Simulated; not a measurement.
# P_Si in SiC (P6_3mc): charge-transition levels and formation energies

Aim: at which Fermi levels does P_Si in SiC (P6_3mc) change its charge? The model is a cell of 108 host atoms with 1 Si taken out and 1 P put in.

Program: an electronic-structure code. Level of theory: place-levels on r2SCAN runs: charge-transition levels and formation energies with image-charge correction and potential alignment at the atomic sites; PAW set soft_1. Results are calculated unless marked as measured.

**What experiment says.**

“Charge spill-out and work function of few-layer graphene on SiC(0001)” (2018, arxiv:1806.04908) quotes from earlier work for SiC, 6H (bulk crystal, literature): band gap (indirect gap, experimental literature value) 3.03 eV [Literature value cited in passing in the theory part; temperature and measurement method …].

### 1. Set-up

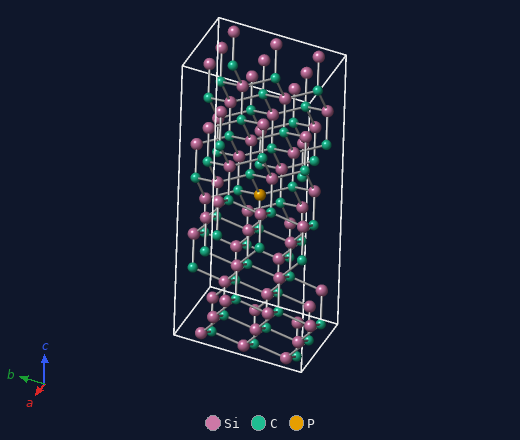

The cell as given, from a free direction (silicon pink, carbon teal, phosphorus orange). Some periodic images of atoms are drawn too.

The cell holds 108 atoms: 53 Si, 54 C and 1 P. Its edges and angles: a = 9.236 Å, b = 9.236 Å, c = 15.108 Å, α = 90.0°, β = 90.0°, γ = 120.0°. It derives from SiC (space group P6_3mc). Nearest the centre at fractional (0.667, 0.667, 0.500): P101 at 0.00 Å, C71 at 1.89 Å, C107 at 1.89 Å, C59 at 1.89 Å, C104 at 1.89 Å, Si77 at 3.08 Å, Si53 at 3.08 Å, Si5 at 3.08 Å.

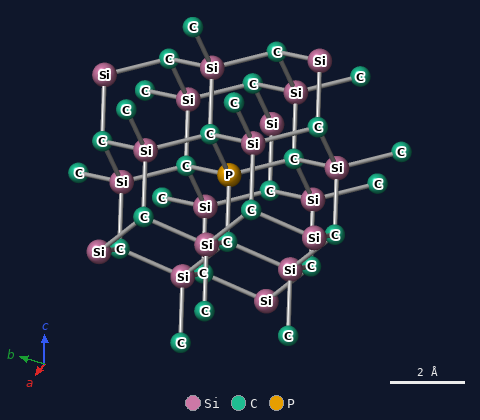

The atoms within 5 Å of the centre.

The host's dielectric constants go in as inputs: (7.09, 7.09, 7.35) for the electrons alone, (10.43, 10.43, 10.95) with the ions, computed on the host (DFPT, PBEsol, on the r2SCAN cell), and a cell off the functional's own equilibrium shifts the ionic part.

The cell's shortest repeat is 9.2 Å.

### 2. The runs of each charge state

Levels follow from differences of total energies between charge states, each relaxed by itself.

Random displacements of about 0.05 Å break the site symmetry at the start, so that the relaxation can reach a distorted minimum if there is one. Forces are taken at one point at (¼, ¼, ¼). The cell holds 1 electron more than the neutral one, with a uniform background that keeps it neutral on the whole.

The sampling was tested on the host first: at the k-points planned (1x1x1 shifted 0.25 0.25 0.25) its energy lies -0.041 eV an atom from the dense-mesh value, a large miss, so this sampling is coarse for the host.

One of the inputs; charge, spin and start change from state to state.

Contents of qm1.relax/input.yaml:

```yaml
crystal:
  lattice:
    - [3.07866498, 0.0, 0.0]
    - [-1.53933249, 2.66620208, 0.0]
    - [0.0, 0.0, 15.1078644]
  atoms:
    - { symbol: Si, position: [0.33333333, 0.66666667, 0.8329854] }
    - { symbol: Si, position: [0.66666667, 0.33333333, 0.3329854] }
    - { symbol: Si, position: [0.66666667, 0.33333333, 0.66650102] }
    - { symbol: Si, position: [0.33333333, 0.66666667, 0.16650102] }
    - { symbol: Si, position: [0.0, 0.0, 0.49972248] }
    - { symbol: Si, position: [0.0, 0.0, 0.99972248] }
    - { symbol: C, position: [0.0, 0.0, 0.87436694] }
    - { symbol: C, position: [0.0, 0.0, 0.37436694] }
    - { symbol: C, position: [0.33333333, 0.66666667, 0.70799668] }
    - { symbol: C, position: [0.66666667, 0.33333333, 0.20799668] }
    - { symbol: C, position: [0.66666667, 0.33333333, 0.54152848] }
    - { symbol: C, position: [0.33333333, 0.66666667, 0.04152848] }
  supercell: [3, 3, 1]
  defects: [{ substitution: { at: 100, symbol: P } }]
total_charge: -1
basis:
  ecutwfc: 500
  xc_grid: 2
hamiltonian:
  xc: r2scan
  pseudopotentials: { kind: paw, paw: { folder: soft_1 } }
kpoints:
  mp_grid: { grid: [1, 1, 1], shift: [0.25, 0.25, 0.25] }
scf:
  occupations: { method: fixed }
  max_iter: 60
output:
  forces: true
  charged_corrections:
    epsilon: [7.09, 7.09, 7.35]
    static_epsilon: [10.43, 10.43, 10.95]
relax:
  f_tol: 0.02
  max_steps: 80
  random_displacement: { amplitude: 0.05, seed: 7287 }
checkpoint:
  write: "../qm1.relax.run"
  compress: false
  write_wavefunctions: true
  write_every: 100000
```

On the command line:

```bash
$ dft run input.yaml --threads 4 --pin off --max-ram 15073MiB --backend cpu --events-out ev --progress --plain --runs-dir out
```

Defect states can disperse in a cell of this size, so the energy is taken again at a 2×2×2 shifted mesh, on the relaxed structure.

The run of this state that the levels use, under r2SCAN:

Contents of qm1.point/input.yaml:

```yaml
crystal:
  checkpoint: "../qm1.relax.run"
  host: checkpoint
total_charge: -1
basis:
  ecutwfc: 500
  xc_grid: 2
hamiltonian:
  xc: r2scan
  pseudopotentials: { kind: paw, paw: { folder: soft_1 } }
kpoints:
  mp_grid: { grid: [2, 2, 2], shift: [0.5, 0.5, 0.5] }
scf:
  occupations: { method: fermi_dirac, width: 0.01 }
  max_iter: 60
output:
  forces: true
  eigenvalues: true
  charged_corrections:
    epsilon: [7.09, 7.09, 7.35]
    static_epsilon: [10.43, 10.43, 10.95]
    defect_position: [0.666667, 0.666667, 0.499722]
  eigenstates: { localisation: true }
  populations: true
  band_densities: [{ bands: [v1, v1] }, { bands: [c1, c1] }]
  write_density: true
  write_potential: true
  volumetric_format: npy
  elf: true
checkpoint:
  read: "../qm1.relax.run"
  write: "../qm1.point.run"
  compress: false
  write_wavefunctions: false
  write_every: 100000
```

Relaxations under r2SCAN at one point at (¼, ¼, ¼); times on 4 threads of Arm Neoverse V2, shared host:

| charge | moment (μB) | occupations | outcome | steps | largest displacement against the far atoms (Å) | time |
| --- | --- | --- | --- | --- | --- | --- |
| −1 | 0 | fixed | converged | 10 | 0.09 | 4.3 min |
| 0 | 1 | fixed | converged | 9 | 0.07 | 8.9 min |
| +1 | 0 | fixed | converged | 6 | 0.06 | 2.6 min |
| −1 | 2 | fixed | converged | 5 | 0.08 | 6 min |

Single points under r2SCAN at a 2×2×2 shifted mesh; times on 4 threads of Arm Neoverse V2, shared host:

| charge | moment (μB) | occupations | outcome | time |
| --- | --- | --- | --- | --- |
| −1 | 0 | fermi-dirac | converged | 3.2 min |
| 0 | 1 | fermi-dirac | converged | 8.1 min |
| +1 | 0 | fermi-dirac | converged | 2.9 min |
| −1 | 2 | fermi-dirac | converged | 7.2 min |

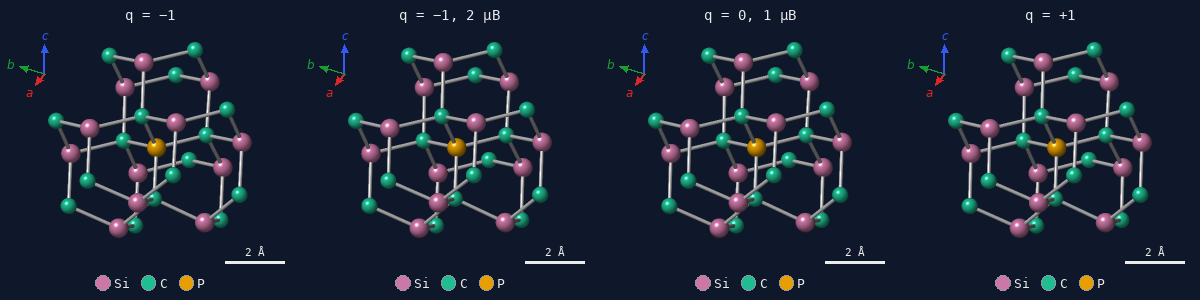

The structures near the centre after relaxation with r2SCAN, by charge.

Distances (Å) from P101 to the nearest atoms after relaxation with r2SCAN:

| charge | moment (μB) | 1. | 2. | 3. | 4. | 5. | 6. |
| --- | --- | --- | --- | --- | --- | --- | --- |
| −1 | 0 | C 1.82 | C 1.83 | C 1.83 | C 1.84 | Si 3.08 | Si 3.08 |
| −1 | 2 | C 1.82 | C 1.83 | C 1.83 | C 1.84 | Si 3.08 | Si 3.08 |
| 0 | 1 | C 1.82 | C 1.83 | C 1.83 | C 1.84 | Si 3.08 | Si 3.08 |
| +1 | 0 | C 1.83 | C 1.83 | C 1.83 | C 1.83 | Si 3.09 | Si 3.09 |

### 3. place-levels, r2SCAN

A charged cell interacts with its images and the background, and its potential has another zero than the host's. place-levels removes the first by a point-charge model, screened by the static dielectric constant since the ions have relaxed around the charge, and the second by comparing potentials at atoms far from the defect.

The host is a run of the defect-free crystal in the same cutoffs, grids and k-points, so that basis and sampling errors cancel in part in the differences. The host is run in a cell of 12 atoms on a matching mesh. Its band edges are searched through the zone by a band path, so the gap is smaller than, or equal to, that on the mesh. Chemical potentials are energies per atom of Si (diamond) and P (black phosphorus), run with the same functional and cutoff.

Contents of levels.point.yaml:

```yaml
host:
  run: host.point.run
states: [qm1.point.run, q0_M1.point.run, qp1.point.run, qm1_M2.point.run]
geometry_from:
  qm1.point.run: qm1.relax.run
  q0_M1.point.run: q0_M1.relax.run
  qp1.point.run: qp1.relax.run
  qm1_M2.point.run: qm1_M2.relax.run
  host.point.run: host.relax.run
chemical_potentials:
  Si:
    energy: -639.06578
    dataset: <sha256 of the dataset>
  P:
    energy: -759.166194
    dataset: "<sha256 of the dataset>"
epsilon: [7.09, 7.09, 7.35]
static_epsilon: [10.43, 10.43, 10.95]
vertical:
  - { from: qm1.point.run, to: qm1.point_neutral.run }
  - { from: qp1.point.run, to: qp1.point_neutral.run }
  - { from: qm1_M2.point.run, to: qm1_M2.point_neutral.run }
```

On the command line:

```bash
$ dft place-levels levels.point.yaml -- --threads 4 --pin off --max-ram 15073MiB
```

Numbers of over 12 decimals in the logs are rounded to 6 here.

The log of the run:

```text
[... repeated set-up lines and file paths are left out, and long positions are rounded to six places ...]
(+1/0) 2.413 eV above the valence edge (+2.478 eV without the band-filling correction), in the conduction band
(0/-1) 2.419 eV above the valence edge (+2.752 eV without the band-filling correction), in the conduction band
formation energy of charge +1: -0.182 eV with the Fermi level at the valence edge
formation energy of charge 0: +2.231 eV with the Fermi level at the valence edge
formation energy of charge -1: +4.650 eV with the Fermi level at the valence edge
vertical -1 to 0: no energy, since no alignment is typed
  the change from vertical[0].from (qm1.point.run) to vertical[0].to (qm1.point_neutral.run): by its potential at epsilon [7.09, 7.09, 7.35] it stands at 0.559 0.755 0.524, with an rms radius of about 7.0 Å (3.5 3.6 4.8 Å across the planes of the cell's [...]
vertical +1 to 0: no energy, since no alignment is typed
  the change from vertical[1].from (qp1.point.run) to vertical[1].to (qp1.point_neutral.run): by its potential at epsilon [7.09, 7.09, 7.35] it stands at 0.575 0.759 0.558, with an rms radius of about 6.4 Å (3.5 3.5 4.1 Å across the planes of the cell's [...]
vertical -1 to 0: no energy, since no alignment is typed
  the change from vertical[2].from (qm1_M2.point.run) to vertical[2].to (qm1_M2.point_neutral.run): by its potential at epsilon [7.09, 7.09, 7.35] it stands at 0.604 0.727 0.443, with an rms radius of about 7.3 Å (3.4 3.4 5.5 Å across the planes of the cell's [...]
  edges by r2scan, gap 2.368 eV; the host is sampled to repeats of 18.47 Å
  the defect's cells are sampled to repeats of 18.47 Å, like sampling
  charge +1: -48261.6498 eV with its correction of +0.175 eV, at epsilon [10.43, 10.43, 10.95], aligned at sites: +0.0085 eV, mean over 73 atomic sites at or beyond 4.62 Å from the host's site at [0.6663, 0.6671, 0.4997] by the defect at [0.6667, 0.6667, [...]
  charge 0: +0.000 eV for its dipole among its images, +0.000 omitted
  states[1] (q0_M1.point.run): levels filled in part (TS 0.005 eV): its energy is of no whole electron's
  charge -1: -48237.5518 eV with its correction of +0.046 eV, at epsilon [10.43, 10.43, 10.95], aligned at sites: +0.1208 eV, mean over 73 atomic sites at or beyond 4.62 Å from the host's site at [0.6663, 0.6671, 0.4997] by the defect at [0.6667, 0.6667, [...]
  states[0] (qm1.point.run): levels filled in part (TS 0.009 eV): its energy is of no whole electron's
  charge -1: states[3] (qm1_M2.point.run) stands 0.019 eV higher, with a moment of 2.00 μB against 0.00
  of states[2] (qp1.point.run): how wide its charge is, is not read beside other atoms or cores, and a band state would take no correction. [...]
  of states[1] (q0_M1.point.run): a band-filling correction moves a carrier to the host's band edge, which changes its energy by -0.064 eV; [...]
  of states[0] (qm1.point.run): it parts from the run at its places by a charge that spreads by about 3.6 Å along one vector (1.4 Å or more is wide), by its potential at epsilon [7.09, 7.09, 7.35], taken for that of held ions (one typed too small widens it), [...]
  of states[3] (qm1_M2.point.run): it parts from the run at its places by a charge that spreads by about 3.4 Å along one vector (1.4 Å or more is wide), by its potential at epsilon [7.09, 7.09, 7.35], taken for that of held ions (one typed too small widens [...]
  vertical[0].from (qm1.point.run): levels filled in part (TS 0.009 eV): its energy is of no whole electron's
  of vertical[0].from (qm1.point.run): its displacements don't fall off away from the defect: farther atoms stand 0.016 Å off the host's places. [...]
  vertical[0].to (qm1.point_neutral.run): levels filled in part (TS 0.004 eV): its energy is of no whole electron's
  of vertical[0].to (qm1.point_neutral.run): its displacements don't fall off away from the defect: farther atoms stand 0.016 Å off the host's places. [...]
  of vertical[1].from (qp1.point.run): it parts from the run at its places by a charge that spreads by about 3.5 Å along one vector (1.4 Å or more is wide), by its potential at epsilon [7.09, 7.09, 7.35], taken for that of held ions (one typed too small [...]
  vertical[1].to (qp1.point_neutral.run): levels filled in part (TS 0.005 eV): its energy is of no whole electron's
  of vertical[1].to (qp1.point_neutral.run): its moments are held at its close (magnetization.spin_locking), by a field of 0.076 eV a Bohr magneton, and its energy and levels are of the state that this holds: a run that lets them go can end lower; [...]
  of vertical[2].from (qm1_M2.point.run): its sublattices stand up to 0.0205 Å off the host's, which by the two runs' forces adds about +0.03 eV to its energy against the host's, and moves the band edges: relax the crystal first, and build the cells on it; [...]
  vertical[2].to (qm1_M2.point_neutral.run): levels filled in part (TS 0.005 eV): its energy is of no whole electron's
  of vertical[2].to (qm1_M2.point_neutral.run): its moments are held at its close (magnetization.spin_locking), by a field of 0.062 eV a Bohr magneton, and its energy and levels are of the state that this holds: a run that lets them go can end lower; [...]
```

Run time: 0.51 s. Hardware: 4 threads of Arm Neoverse V2, shared host.

[end of part 1 of 2]

[Logs are printed without paths, hosts, clocks, repeated set-up lines and the standing remarks that a program may print on its own settings, such as how far it seeks lower states.]

[Hosts, paths, dates, database ids (printed as entryN), source tags and the programs' standing remarks are cut or masked in the printed files.]

[Where a table of states has a column of steps, it counts the stored structures, which are thinned; the runs took as many ionic steps or more.]

[A defect's name tells the site on which it was built; relaxed atoms can leave that site.]

[For some hosts the program warned that the k-mesh of the response run may be too coarse for force constants and the static dielectric constant; such warnings are not shown here.]
